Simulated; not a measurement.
# AlAs: phonon dispersion

AlAs in the cubic space group F4̄3m, a = 5.678 Å. Frequencies computed with r²SCAN from displaced atoms in supercells that cover a 6 × 6 × 6 mesh of wavevectors, at the computed lattice constants. The density of states beside it is slightly smoothed.

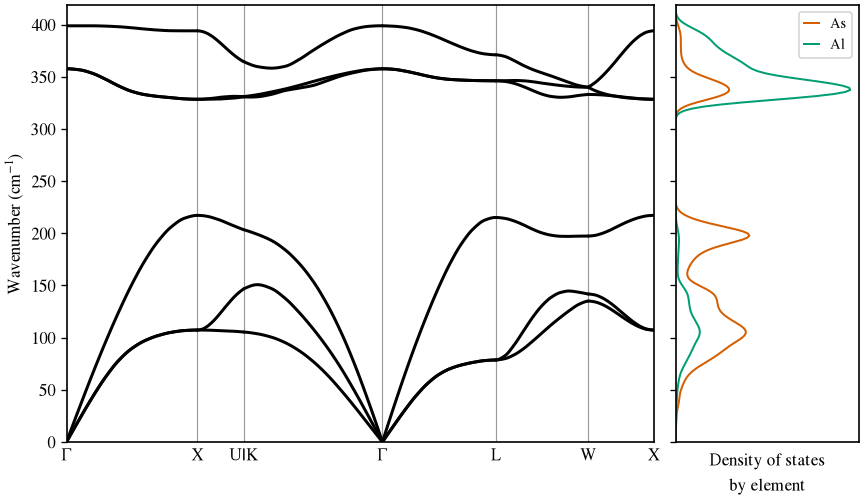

**What is the highest frequency on the path, in cm⁻¹ and in THz?** 399 cm⁻¹, which is 11.96 THz.

**Which of the acoustic branches coincide along a line from Γ?** Along Γ–X, for example, the two lowest branches coincide: they are the transverse acoustic pair, which reaches 107 cm⁻¹ at X.

**What is the widest gap in the spectrum on these lines?** It runs from 217 to 328 cm⁻¹, with three branches below it.

**How many atoms does the primitive cell hold, judging by the number of branches?** Two: there are 6 branches, three for each atom.

Under the gap As carries about 80 % of the kinetic energy, over it Al carries about 80 %. Close to Γ the long-range electric field of the longitudinal optical vibrations matters: towards X the highest mode starts at 399 cm⁻¹, while without that field no zone-centre mode would lie above 358 cm⁻¹.

Run time: 50 min on 16 threads of Arm Neoverse N1, shared host (finite-displacement phonons and thermal conductivity, r2SCAN, AlAs, 2 atoms in the unit cell, k-mesh 6×6×6, cutoff 500 eV, q-mesh 6×6×6, third-order supercell 3×3×3, dense mesh 19×19×19).
